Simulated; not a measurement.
# SrCl₂: infrared lines

SrCl₂, cubic, space group Fm3̄m (No. 225), a = 6.800 Å. The modes were computed with LDA by linear response (a plane-wave cutoff of 420 eV and 6 × 6 × 6 k-points), at the computed lattice constants. Each line is drawn with a width of 6 cm⁻¹, chosen for the plot; the lines are those of transverse modes, and the longitudinal ones of polar modes lie higher.

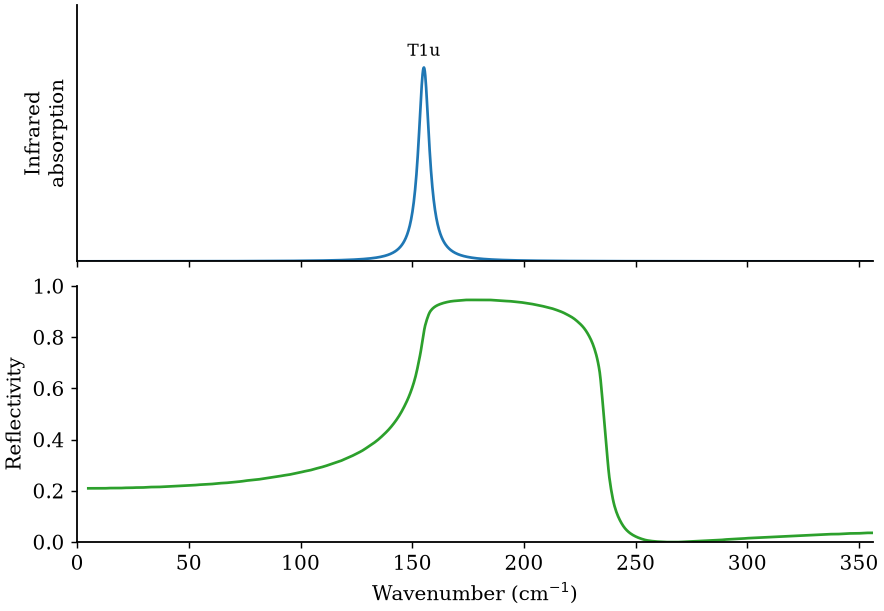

The primitive cell has three atoms, so there are 6 optical modes at the zone centre; they fall on two frequencies. Only the T1u mode at 155.2 cm⁻¹ shows in the infrared spectrum. The vibrations raise the dielectric constant from 3.13 (electrons alone) to 7.23. By the Lyddane–Sachs–Teller relation the longitudinal partner of the single infrared mode then lies at 236 cm⁻¹. More than 80 % of the light is reflected from about 155 to 230 cm⁻¹: the reststrahlen band. The reflectivity treats each mode as an oscillator whose damping is assumed to be 2 % of its frequency.

```
frequency (cm⁻¹)  modes  symmetry  infrared (strongest = 100)
           155.2      3       T1u                         100
           191.4      3       T2g                           0
```

Measured cost: 6.7 s on 4 threads of Arm Neoverse V2, shared host (DFPT phonons, LDA, SrCl2, 3 atoms, k-mesh 6×6×6, cutoff 420 eV).
